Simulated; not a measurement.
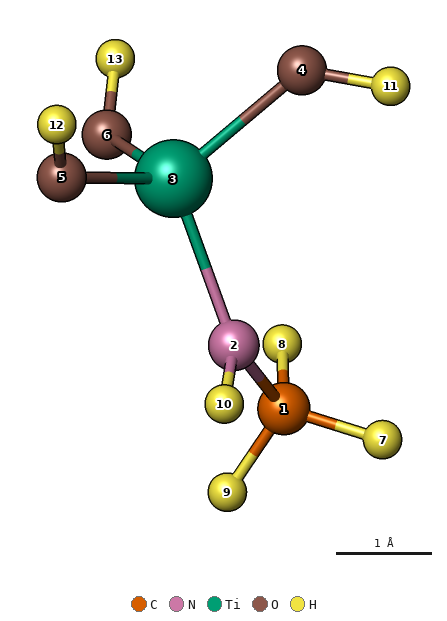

Fig. 1: The input geometry (ball-and-stick view, seen at an oblique angle; atoms are numbered from 1 in the order of the input). Sticks mark near contacts.

# Molecular dynamics, with input and output: CH$_{7}$NO$_{3}$Ti (part 1 of 2)

CH$_{7}$NO$_{3}$Ti, SMILES C[NH][Ti]([OH])([OH])[OH], computed with RKS revPBE/6-31G*.

The geometry comes from this level: PBE0-D4/def2-TZVP. Figures and captions count atoms from 1; the log counts them from 0 in places.

Log
```
Functional definition: revPBE
  name "revPBE"
  cite "Zhang & Yang, Phys. Rev. Lett. 80, 890 (1998) doi:10.1103/PhysRevLett.80.890"
  cite "Perdew, Burke & Ernzerhof, Phys. Rev. Lett. 77, 3865 (1996) doi:10.1103/PhysRevLett.77.3865"
  parameter kappa = 1.245
  parameter beta = 0.06672455060314922
  exchange = pbe_x(kappa = kappa, mu = beta*pi^2/3)
  correlation = pbe_c(beta = beta)
1478 factors; their error is unknown
mean field evaluation 1: about -31868.5562 eV, gradient 1.2e2 eV
mean field evaluation 2: about -31364.3765 eV, gradient 5.1e2 eV
mean field evaluation 4: about -31874.3373 eV, gradient 1.1e2 eV
mean field evaluation 8: about -31895.2284 eV, gradient 1.3e0 eV
mean field evaluation 16: about -31895.1618 eV, gradient 2.4e-2 eV
mean field -31895.16183882 eV, -1172.1255782593 hartree, gradient 5.4e-5 eV, S^2 0.000000; 0 other end points of the search recorded, 0 dependent functions left out
the calculation of the forces begins
reference -31895.16194754 eV, -1172.1255822547 hartree; 33, 33 occupied and 92, 92 virtual orbitals, 1478 factors
md step     0: t =     0.00 fs  T =  1500.0 K  F+E_penalty+E_count = -31895.16183882 eV  E_kin = 2.132790 eV  conserved = -31893.02904883 eV  (34 SCF iters)
these checks for a lower state are left out or cut short: starts, cluster_reference, orbital_swaps, neighbouring_geometries, increment
1478 factors; their error is unknown
mean field -31895.07850783 eV, -1172.1225159021 hartree, gradient 2.4e-5 eV, S^2 0.000000; 0 other end points of the search recorded, 0 dependent functions left out
the calculation of the forces begins
reference -31895.07861647 eV, -1172.1225198945 hartree; 33, 33 occupied and 92, 92 virtual orbitals, 1478 factors
md step     1: t =     1.00 fs  T =  1450.7 K  F+E_penalty+E_count = -31895.07850783 eV  E_kin = 2.062746 eV  conserved = -31893.01576204 eV  (34 SCF iters)
[... from here on the SCF iterations and repeated set-up lines of each step are left out, up to the last step ...]
md step     2: t =     2.00 fs  T =  1412.5 K  F+E_penalty+E_count = -31895.02744596 eV  E_kin = 2.008405 eV  conserved = -31893.01904130 eV  (34 SCF iters)
md step     3: t =     3.00 fs  T =  1370.6 K  F+E_penalty+E_count = -31894.97911783 eV  E_kin = 1.948751 eV  conserved = -31893.03036674 eV  (35 SCF iters)
md step     4: t =     4.00 fs  T =  1250.5 K  F+E_penalty+E_count = -31894.80124626 eV  E_kin = 1.778089 eV  conserved = -31893.02315762 eV  (35 SCF iters)
md step     5: t =     5.00 fs  T =  1108.0 K  F+E_penalty+E_count = -31894.58962220 eV  E_kin = 1.575393 eV  conserved = -31893.01422905 eV  (34 SCF iters)
md step     6: t =     6.00 fs  T =  1029.6 K  F+E_penalty+E_count = -31894.47780612 eV  E_kin = 1.463993 eV  conserved = -31893.01381348 eV  (35 SCF iters)
md step     7: t =     7.00 fs  T =  1021.3 K  F+E_penalty+E_count = -31894.47187942 eV  E_kin = 1.452181 eV  conserved = -31893.01969835 eV  (35 SCF iters)
md step     8: t =     8.00 fs  T =  1019.3 K  F+E_penalty+E_count = -31894.47500570 eV  E_kin = 1.449318 eV  conserved = -31893.02568810 eV  (35 SCF iters)
md step     9: t =     9.00 fs  T =   960.0 K  F+E_penalty+E_count = -31894.38969537 eV  E_kin = 1.364979 eV  conserved = -31893.02471644 eV  (35 SCF iters)
md step    10: t =    10.00 fs  T =   857.9 K  F+E_penalty+E_count = -31894.23415030 eV  E_kin = 1.219869 eV  conserved = -31893.01428137 eV  (36 SCF iters)
md step    11: t =    11.00 fs  T =   801.4 K  F+E_penalty+E_count = -31894.15370149 eV  E_kin = 1.139506 eV  conserved = -31893.01419556 eV  (36 SCF iters)
md step    12: t =    12.00 fs  T =   791.1 K  F+E_penalty+E_count = -31894.15112114 eV  E_kin = 1.124794 eV  conserved = -31893.02632731 eV  (36 SCF iters)
md step    13: t =    13.00 fs  T =   738.4 K  F+E_penalty+E_count = -31894.07362761 eV  E_kin = 1.049842 eV  conserved = -31893.02378607 eV  (35 SCF iters)
md step    14: t =    14.00 fs  T =   652.7 K  F+E_penalty+E_count = -31893.94342159 eV  E_kin = 0.928007 eV  conserved = -31893.01541431 eV  (35 SCF iters)
md step    15: t =    15.00 fs  T =   608.7 K  F+E_penalty+E_count = -31893.87856950 eV  E_kin = 0.865426 eV  conserved = -31893.01314354 eV  (35 SCF iters)
md step    16: t =    16.00 fs  T =   631.1 K  F+E_penalty+E_count = -31893.91435199 eV  E_kin = 0.897301 eV  conserved = -31893.01705091 eV  (36 SCF iters)
md step    17: t =    17.00 fs  T =   681.3 K  F+E_penalty+E_count = -31893.99045614 eV  E_kin = 0.968680 eV  conserved = -31893.02177597 eV  (36 SCF iters)
md step    18: t =    18.00 fs  T =   709.8 K  F+E_penalty+E_count = -31894.03205934 eV  E_kin = 1.009263 eV  conserved = -31893.02279670 eV  (35 SCF iters)
md step    19: t =    19.00 fs  T =   705.7 K  F+E_penalty+E_count = -31894.02288842 eV  E_kin = 1.003475 eV  conserved = -31893.01941320 eV  (27 SCF iters)
md step    20: t =    20.00 fs  T =   709.9 K  F+E_penalty+E_count = -31894.02381641 eV  E_kin = 1.009381 eV  conserved = -31893.01443579 eV  (36 SCF iters)
md step    21: t =    21.00 fs  T =   755.6 K  F+E_penalty+E_count = -31894.09726319 eV  E_kin = 1.074333 eV  conserved = -31893.02293064 eV  (36 SCF iters)
md step    22: t =    22.00 fs  T =   781.3 K  F+E_penalty+E_count = -31894.13805276 eV  E_kin = 1.110864 eV  conserved = -31893.02718888 eV  (36 SCF iters)
md step    23: t =    23.00 fs  T =   749.9 K  F+E_penalty+E_count = -31894.08593929 eV  E_kin = 1.066219 eV  conserved = -31893.01972037 eV  (35 SCF iters)
md step    24: t =    24.00 fs  T =   720.8 K  F+E_penalty+E_count = -31894.03991041 eV  E_kin = 1.024895 eV  conserved = -31893.01501498 eV  (36 SCF iters)
md step    25: t =    25.00 fs  T =   741.1 K  F+E_penalty+E_count = -31894.07091096 eV  E_kin = 1.053735 eV  conserved = -31893.01717579 eV  (36 SCF iters)
md step    26: t =    26.00 fs  T =   792.0 K  F+E_penalty+E_count = -31894.14783840 eV  E_kin = 1.126170 eV  conserved = -31893.02166852 eV  (36 SCF iters)
md step    27: t =    27.00 fs  T =   827.2 K  F+E_penalty+E_count = -31894.20002762 eV  E_kin = 1.176142 eV  conserved = -31893.02388519 eV  (36 SCF iters)
md step    28: t =    28.00 fs  T =   820.1 K  F+E_penalty+E_count = -31894.18891658 eV  E_kin = 1.166104 eV  conserved = -31893.02281305 eV  (35 SCF iters)
md step    29: t =    29.00 fs  T =   791.7 K  F+E_penalty+E_count = -31894.14067974 eV  E_kin = 1.125708 eV  conserved = -31893.01497179 eV  (35 SCF iters)
md step    30: t =    30.00 fs  T =   800.4 K  F+E_penalty+E_count = -31894.15653918 eV  E_kin = 1.138106 eV  conserved = -31893.01843281 eV  (36 SCF iters)
md step    31: t =    31.00 fs  T =   815.2 K  F+E_penalty+E_count = -31894.18737012 eV  E_kin = 1.159114 eV  conserved = -31893.02825613 eV  (36 SCF iters)
md step    32: t =    32.00 fs  T =   763.0 K  F+E_penalty+E_count = -31894.10735079 eV  E_kin = 1.084912 eV  conserved = -31893.02243898 eV  (35 SCF iters)
md step    33: t =    33.00 fs  T =   684.3 K  F+E_penalty+E_count = -31893.98782033 eV  E_kin = 0.972924 eV  conserved = -31893.01489588 eV  (36 SCF iters)
md step    34: t =    34.00 fs  T =   651.7 K  F+E_penalty+E_count = -31893.94107013 eV  E_kin = 0.926690 eV  conserved = -31893.01437970 eV  (36 SCF iters)
md step    35: t =    35.00 fs  T =   675.5 K  F+E_penalty+E_count = -31893.97930872 eV  E_kin = 0.960522 eV  conserved = -31893.01878661 eV  (37 SCF iters)
md step    36: t =    36.00 fs  T =   711.0 K  F+E_penalty+E_count = -31894.03515308 eV  E_kin = 1.010881 eV  conserved = -31893.02427258 eV  (35 SCF iters)
md step    37: t =    37.00 fs  T =   706.5 K  F+E_penalty+E_count = -31894.02851467 eV  E_kin = 1.004553 eV  conserved = -31893.02396210 eV  (35 SCF iters)
md step    38: t =    38.00 fs  T =   683.6 K  F+E_penalty+E_count = -31893.98296881 eV  E_kin = 0.972042 eV  conserved = -31893.01092719 eV  (34 SCF iters)
md step    39: t =    39.00 fs  T =   737.0 K  F+E_penalty+E_count = -31894.06424754 eV  E_kin = 1.047975 eV  conserved = -31893.01627299 eV  (34 SCF iters)
md step    40: t =    40.00 fs  T =   826.8 K  F+E_penalty+E_count = -31894.20439533 eV  E_kin = 1.175657 eV  conserved = -31893.02873809 eV  (35 SCF iters)
md step    41: t =    41.00 fs  T =   853.7 K  F+E_penalty+E_count = -31894.23628901 eV  E_kin = 1.213777 eV  conserved = -31893.02251192 eV  (34 SCF iters)
md step    42: t =    42.00 fs  T =   855.8 K  F+E_penalty+E_count = -31894.23215890 eV  E_kin = 1.216879 eV  conserved = -31893.01528018 eV  (35 SCF iters)
md step    43: t =    43.00 fs  T =   904.8 K  F+E_penalty+E_count = -31894.30193385 eV  E_kin = 1.286469 eV  conserved = -31893.01546462 eV  (35 SCF iters)
md step    44: t =    44.00 fs  T =  1003.2 K  F+E_penalty+E_count = -31894.44762520 eV  E_kin = 1.426446 eV  conserved = -31893.02117913 eV  (34 SCF iters)
md step    45: t =    45.00 fs  T =  1089.5 K  F+E_penalty+E_count = -31894.57853374 eV  E_kin = 1.549113 eV  conserved = -31893.02942091 eV  (35 SCF iters)
md step    46: t =    46.00 fs  T =  1090.8 K  F+E_penalty+E_count = -31894.57763487 eV  E_kin = 1.550903 eV  conserved = -31893.02673221 eV  (35 SCF iters)
md step    47: t =    47.00 fs  T =  1046.4 K  F+E_penalty+E_count = -31894.49900966 eV  E_kin = 1.487764 eV  conserved = -31893.01124526 eV  (34 SCF iters)
md step    48: t =    48.00 fs  T =  1056.2 K  F+E_penalty+E_count = -31894.52493212 eV  E_kin = 1.501740 eV  conserved = -31893.02319215 eV  (33 SCF iters)
md step    49: t =    49.00 fs  T =  1046.2 K  F+E_penalty+E_count = -31894.51785089 eV  E_kin = 1.487544 eV  conserved = -31893.03030731 eV  (35 SCF iters)
these checks for a lower state are left out or cut short: starts, cluster_reference, orbital_swaps, neighbouring_geometries, increment
1478 factors; their error is unknown
mean field -31894.37379258 eV, -1172.0966180942 hartree, gradient 2.1e-5 eV, S^2 0.000000; 0 other end points of the search recorded, 0 dependent functions left out
the calculation of the forces begins
reference -31894.37389947 eV, -1172.0966220224 hartree; 33, 33 occupied and 92, 92 virtual orbitals, 1478 factors
1478 factors; their error is unknown
mean field evaluation 416: about -31878.6393 eV, gradient 9.5e1 eV
mean field -31894.37379258 eV, -1172.0966180941 hartree, gradient 2.9e-5 eV, S^2 0.000000; 1 other end points of the search recorded, 0 dependent functions left out
the calculation of the forces begins
reference -31894.37389947 eV, -1172.0966220224 hartree; 33, 33 occupied and 92, 92 virtual orbitals, 1478 factors
md step    50: t =    50.00 fs  T =   951.8 K  F+E_penalty+E_count = -31894.37379258 eV  E_kin = 1.353284 eV  conserved = -31893.02050828 eV  (36 SCF iters)
```

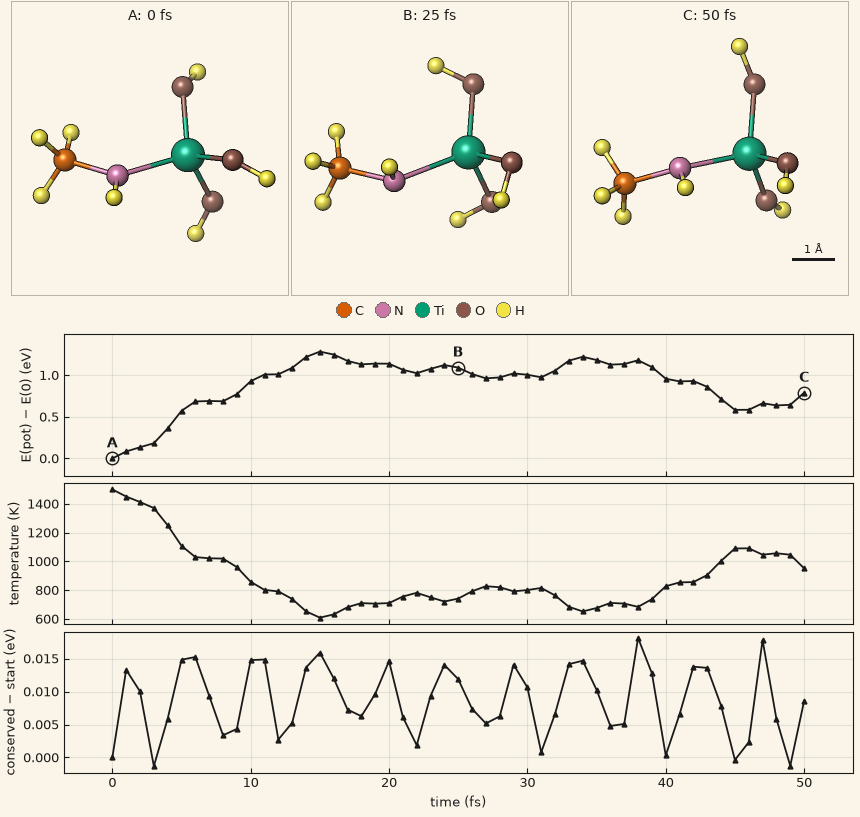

Fig. 2: Frames of the molecular dynamics (ball-and-stick, seen at a tilt) above the curves, on which the letters mark them. The trajectory kept here has 51 frames over 50 fs. The temperature starts at 1500 K, ranges from 609 to 1500 K and averages 843 K over the second half. The potential energy ends 0.788 eV above its first value. The conserved quantity stays within 0.019 eV. After an unweighted best fit of the last frame on the first, the root-mean-square displacement is 0.62 Å, and H12 has moved furthest (1.11 Å).

```
Total energy: -31894.37389947 eV, -1172.0966220224 hartree
Atom 0 at     1.184780    -1.746373    -0.031611 Å, force     0.013423    -0.326193     0.669583 eV/Å
Atom 1 at     0.850823    -0.339368    -0.333287 Å, force     0.837899    -1.637010     0.012064 eV/Å
Atom 2 at    -0.518541     0.859414    -0.043631 Å, force     0.951882     1.500047     2.285943 eV/Å
Atom 3 at    -2.038011     0.102245    -0.294605 Å, force    -4.388924    -1.733812     0.003118 eV/Å
Atom 4 at    -0.129466     2.036476    -1.305193 Å, force     0.945989     1.174345    -2.188377 eV/Å
Atom 5 at    -0.537239     1.509896     1.703027 Å, force     0.972628     0.335653     0.715330 eV/Å
Atom 6 at     0.351312    -2.519834    -0.160098 Å, force     0.591306     0.820780    -0.353170 eV/Å
Atom 7 at     1.510571    -1.905550     1.044790 Å, force    -0.121315     0.448934    -0.755208 eV/Å
Atom 8 at     2.054514    -1.957286    -0.686230 Å, force    -0.186663    -0.698252     0.266127 eV/Å
Atom 9 at     1.225101    -0.128576    -1.260300 Å, force     0.187417     0.172429    -0.077768 eV/Å
Atom 10 at    -2.999960    -0.080689    -0.022073 Å, force     1.880985     0.377922    -0.474845 eV/Å
Atom 11 at     0.293216     2.047316    -2.213407 Å, force    -0.708736     0.044025     1.178755 eV/Å
Atom 12 at     0.157320     1.788286     2.382581 Å, force    -0.975892    -0.478865    -1.281554 eV/Å
Dipole moment:     0.154895    -0.263859    -0.255973 e Å
```

Trajectory as extended XYZ (Å, eV, eV/Å), 16 of the 51 frames kept, from step=0 to step=50
```
13
Properties=species:S:1:pos:R:3:forces:R:3 step=0 time_fs=0.0 energy=-31895.16184 temperature=1500.0
C     1.2585   -1.5508    0.3360    0.0806  -0.1123   0.0613
N     0.7289   -0.5159   -0.5208   -0.1671   0.0109   0.0496
Ti   -0.4936    0.8373   -0.0977   -0.1733   0.0793   0.0306
O    -2.1929    0.2563   -0.3205   -0.2228   0.7021   0.2215
O    -0.1870    2.1993   -1.2470    0.7145  -0.0204   0.2104
O    -0.2580    1.2516    1.6496    0.7155   0.0151  -0.1348
H     1.0096   -2.5561   -0.0268   -0.0698  -0.4154  -0.1241
H     0.8408   -1.4495    1.3398   -0.1470   0.0474   0.3475
H     2.3488   -1.4867    0.4303    0.4450  -0.0064   0.0483
H     1.1615   -0.5028   -1.4359    0.2766  -0.0145  -0.5255
H    -2.5248   -0.5900   -0.6195   -0.2325  -0.8055  -0.2800
H    -0.7802    2.6780   -1.8257   -0.5936   0.3964  -0.4889
H    -0.8911    1.3946    2.3528   -0.6261   0.1233   0.5841
13
Properties=species:S:1:pos:R:3:forces:R:3 step=3 time_fs=3.0 energy=-31894.97912 temperature=1370.6
C     1.2817   -1.5706    0.3191   -0.0040  -0.8081  -0.1463
N     0.7421   -0.5385   -0.5484    0.2831   0.7057  -0.6700
Ti   -0.5005    0.8424   -0.1078    0.5874   0.0141   1.8648
O    -2.1957    0.2684   -0.3096   -0.5191   0.3527  -0.0856
O    -0.1753    2.1956   -1.2446   -0.8125   1.0475  -1.6837
O    -0.2960    1.2793    1.6936    0.1149  -0.0782  -0.4838
H     0.8823   -2.5768    0.0125    0.7248   0.1402  -0.1618
H     0.8216   -1.4590    1.3011    0.0814   0.3421   0.6217
H     2.4133   -1.5812    0.4496   -0.9474  -0.0060  -0.2885
H     1.2727   -0.3662   -1.4312   -0.2315  -0.3929   0.6250
H    -2.3408   -0.6527   -0.5419   -0.2362  -0.7825  -0.2247
H    -0.8095    2.4894   -1.9793    0.9462  -0.4510   1.1983
H    -0.7493    1.3668    2.5586    0.0128  -0.0837  -0.5653
13
Properties=species:S:1:pos:R:3:forces:R:3 step=7 time_fs=7.0 energy=-31894.47188 temperature=1021.3
C     1.3089   -1.6053    0.2970   -2.4419  -0.3710   0.8193
N     0.7624   -0.5617   -0.5909    0.1674   0.9199   0.0239
Ti   -0.5078    0.8493   -0.1157    1.3277  -0.0369   3.2499
O    -2.2032    0.2822   -0.2964   -0.4725  -3.2705  -0.8435
O    -0.1652    2.1981   -1.2542   -0.0231   0.4027  -0.6720
O    -0.3453    1.3154    1.7493    0.0479  -0.2679  -0.6922
H     0.8107   -2.5860    0.0426    0.8937   0.1427  -0.2435
H     0.8213   -1.4319    1.3072    0.7835   0.1039  -0.4015
H     2.3951   -1.7041    0.4375    0.0989   0.1858  -0.3342
H     1.3911   -0.2395   -1.3504   -0.0969  -0.4764   0.3021
H    -2.1383   -0.7603   -0.4589   -0.4417   2.5803   0.3343
H    -0.7444    2.1996   -2.0474    0.0540   0.2088   0.0612
H    -0.5633    1.3208    2.7285    0.1030  -0.1213  -1.6038
```

The run behind this (13 atoms in its input) took 40 s (wall time) on 4 threads of AMD EPYC 9R45. Launch command: `dft run in.yaml --threads 4 --pin off --events-out ev --progress --plain --max-ram 11315MiB`. The host was shared with other jobs. The program was a development build.
